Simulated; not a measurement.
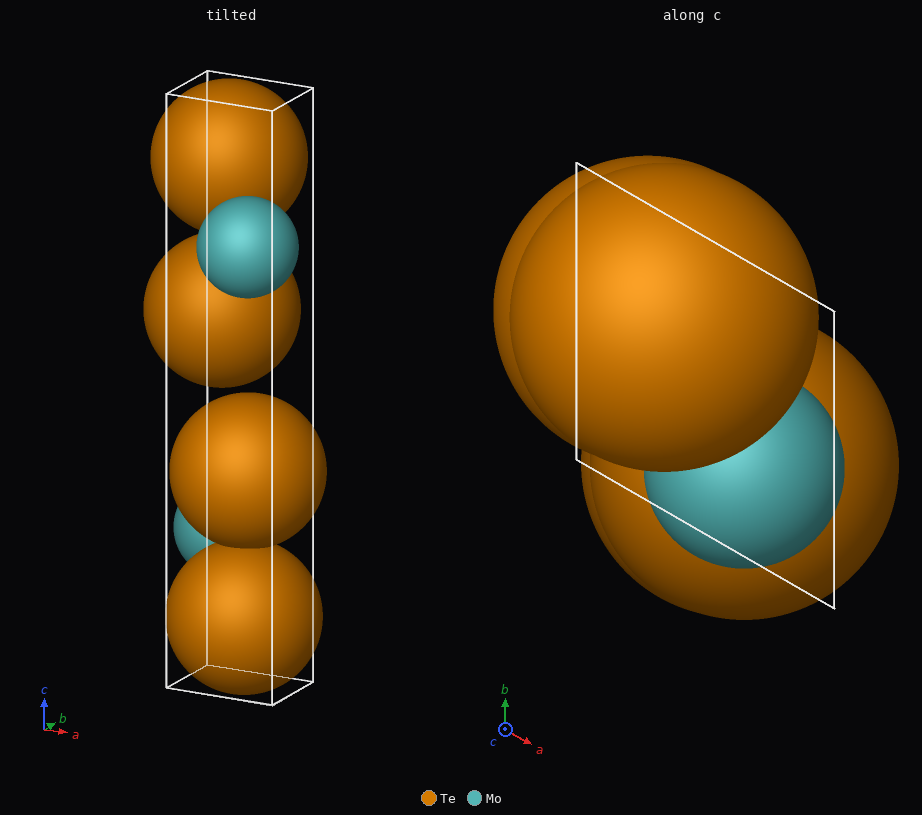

View slightly off an axis and along the c axis, drawn as a space-filling model. Thin lines show the unit cell, with boundary atoms drawn in all their periodic places.

Te2Mo, a = 3.52 Å, b = 3.52 Å, c = 13.97 Å, α = 90.00°, β = 90.00°, γ = 120.00°.

Electronic-structure method: DFT PBE, scalar-relativistic, plane waves, PAW. Parameters: a basis cut at 420 eV, a 12×12×2 sampling of the Brillouin zone, Gaussian smearing of 0.05 eV, no spin polarisation.

What does the calculation say: metal or gapped?

Answer. A semiconductor at this level, with a gap of 0.52 eV on the k-mesh (the true edges may lie between mesh points, so the gap can be somewhat smaller).

What is the computed pressure?

Answer. The computed pressure is 6.6 GPa (compressed: it would expand). The stress isn't hydrostatic: its largest component is 9.5 GPa.

The model was built from a structure as deposited in the Crystallography Open Database. The cell was then strained or its atoms displaced on purpose. It was the input of a calculation with the program.

At this level of theory the run's own cell isn't at rest (compressed, at 7 GPa and forces up to 2.8 eV/Å), so its distances can differ from those at equilibrium, the more so the softer the solid.

Cost: the PBE single point behind this (6 atoms in its input) took 18 s on 2 threads of AMD EPYC 9R45 (Zen 5), with a peak memory of 1.1 GiB. Command: `dft run input.yaml --threads 2 --pin off --max-ram 5120MiB --backend cpu --events-out ev --progress --plain --runs-dir out`. The host was shared, so the time is rough. The program was a development build.
